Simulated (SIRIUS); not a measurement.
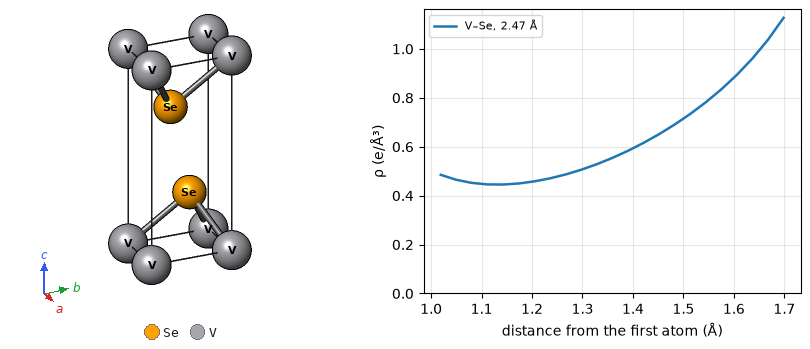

*VSe2. Electron density along straight lines between neighbouring atoms. The curves leave out the atomic cores. The structure is drawn too.*

Space group P-3m1; not relaxed (largest force 0.3 eV/Å); spin-polarised.

Method: Kohn-Sham DFT of a periodic cell, PBE, all-electron FP-LAPW in SIRIUS.

The calculation treats all electrons.

Q: What can be read from the curves?

A: V–Se (2.47 Å): ρ at the midpoint is about 0.47 e/Å³.

A run of the PBE single point behind this (3 atoms in its input) took 5.9 min of wall time on 2 threads of Arm Neoverse V1. The host was shared, so the time is rough.
